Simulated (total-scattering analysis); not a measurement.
# Liquid Cu₈₃Pt₁₇: G(r) peak by peak

600 atoms of liquid Cu₈₃Pt₁₇ at 1110 K were simulated by classical molecular dynamics, EAM universal-3 functions (Foiles, Baskes and Daw, Phys. Rev. B 33, 7983 (1986)). The density is 10.73 g/cm³. All curves are averages over 8.0 ps. How it was made: 600 atoms placed at random at 10.3 g/cm³, melted at 2760 K for 8 ps, cooled at 100 K/ps. Whether it lies above its melting point isn't tested.

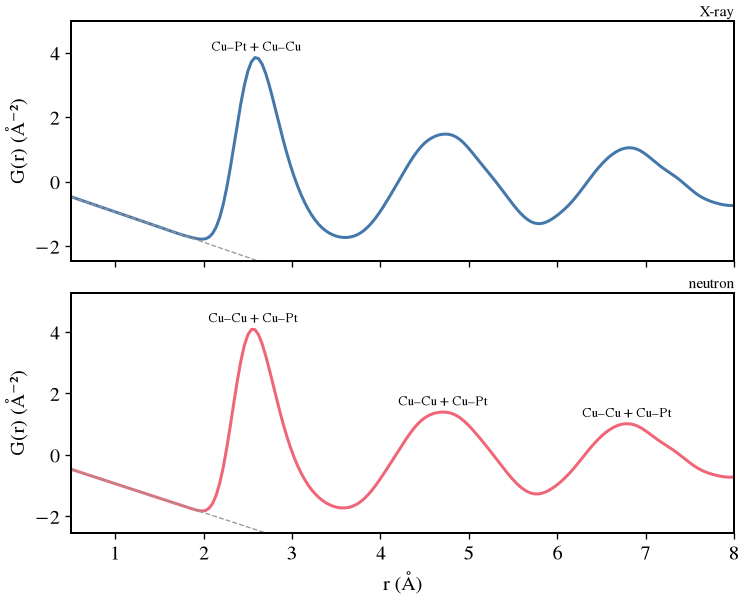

In the X-ray curve the peak at 2.59 Å comes mainly from Cu–Pt and Cu–Cu pairs together. In the neutron curve the peak at 2.56 Å comes mainly from Cu–Cu and Cu–Pt pairs together, that at 4.71 Å from Cu–Cu and Cu–Pt pairs together and that at 6.79 Å from Cu–Cu and Cu–Pt pairs together. X-rays bring out Cu–Pt (46 % of their weight at Q = 0, 33 % for neutrons), neutrons Cu–Cu (63 % against 41 %). The dashed line is −4πρ₀r, with 0.0748 atoms per Å³; G(r) runs along it at small r, where there are no pairs. The curves include the broadening of a measurement up to Q = 20 Å⁻¹ with a Lorch window.

Run time: 21 s on 1 thread of Intel Xeon 6975P-C (Granite Rapids), shared host (LAMMPS, dynamics of 36882 steps in all, Cu62Pt13, 600 atoms).
